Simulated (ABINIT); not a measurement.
LiBr (Fm-3m), treated twice.

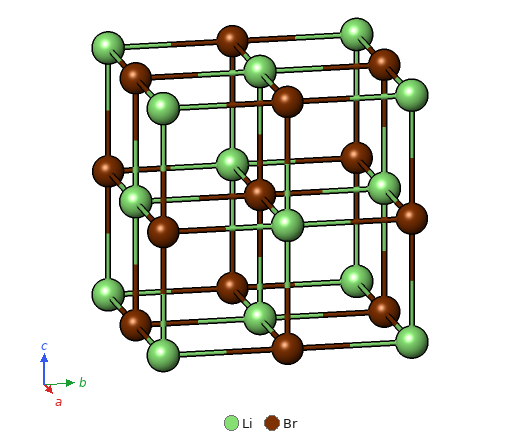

The structure (lithium green, bromine brown). Some periodic images of atoms are drawn too.

Symmetry: Fm-3m, No. 225, cubic system. The conventional cell has a = 5.501 Å, b = 5.501 Å, c = 5.501 Å, α = 90.00°, β = 90.00°, γ = 90.00°. Nearest to Li lie 6 Br at 2.75 Å. Nearest to Br lie 6 Li at 2.75 Å. Farther neighbours and most contacts between anions are not listed.

```cif
data_structure
_symmetry_space_group_name_H-M 'P 1'
_symmetry_Int_Tables_number 1
_cell_length_a 3.8900
_cell_length_b 3.8900
_cell_length_c 3.8900
_cell_angle_alpha 60.000
_cell_angle_beta 60.000
_cell_angle_gamma 60.000
_cell_volume 41.62
loop_
_atom_site_label
_atom_site_type_symbol
_atom_site_fract_x
_atom_site_fract_y
_atom_site_fract_z
_atom_site_occupancy
Li1 Li 0.00000 0.00000 0.00000 1
Br2 Br 0.50000 0.50000 0.50000 1
```

The cell and positions come from the Crystallography Open Database and are kept as given unless a step says otherwise.

The first (ABINIT, G0W0 on PBE, norm-conserving files, 4×4×4 mesh, 225 bands, screening to 228.6 eV, Godby-Needs plasmon pole) moved the gap on the mesh from 4.94 eV to 7.12 eV.

Question: What gap does the second give (ABINIT, evGW on PBE, norm-conserving files, 4×4×4 mesh, 225 bands, screening to 228.6 eV, Godby-Needs plasmon pole, carried to self-consistency)?

8.04 eV, that is +0.92 eV from the first. Updating W too weakens the screening and widens the gap further.

The 4×4×4 mesh is coarse for this cell, which bears on the long-range parts of exchange and screening.

In the updated screening the q = 0 part is built from Kohn-Sham bands under a rigid shift, the other q from the quasiparticle levels.

Measured cost of this study's runs, whether or not they are used above (ABINIT, PBE, LiBr, 2 atoms, cutoff 33 Ha), all on 4 MPI ranks of Arm Neoverse V1, shared host:

| run | k-mesh | bands | screening cutoff | frequencies | runs | wall time |
| --- | --- | --- | --- | --- | --- | --- |
| SCF | 6×6×6 | – | – | – | 1 | 5.3 s |
| states at fixed density | 4×4×4 | 233 | – | – | 1 | 32 s |
| screening | 4×4×4 | 225 | 8.4 Ha | plasmon pole | 1 | 37 s |
| G0W0 self-energy | 4×4×4 | 225 | 8.4 Ha | plasmon pole | 1 | 19 s |
| screening, one cycle | 4×4×4 | 225 | 8.4 Ha | plasmon pole | 6 | 5.5 to 34 s each |
| evGW self-energy, one cycle | 4×4×4 | 225 | 8.4 Ha | plasmon pole | 3 | 11 min each |

Each time is that of one step. Some steps read the files of earlier runs, which need not all be listed here.

[Paths, hosts, dates, memory and timing lines, banners, echoed tables and standing remarks are left out of the program output.]

[Logs are printed without paths, hosts, clocks, repeated set-up lines and the standing remarks that a program may print on its own settings, such as how far it seeks lower states.]

[Runs of the session that timed out or met a known fault of the program may be left out.]

[Hosts, paths, dates, database ids (printed as entryN), source tags and the programs' standing remarks are cut or masked in the printed files.]

[G0W0 gaps are taken among the corrected bands and points alone; a level outside them can change the order at an edge.]

[Where the unnamed code stands beside ABINIT at settings called matched, ABINIT's density can come from a denser mesh and the files from another edition; pairs whose starting gaps differed by over 0.03 eV were left out, so agreement reads better than it is.]
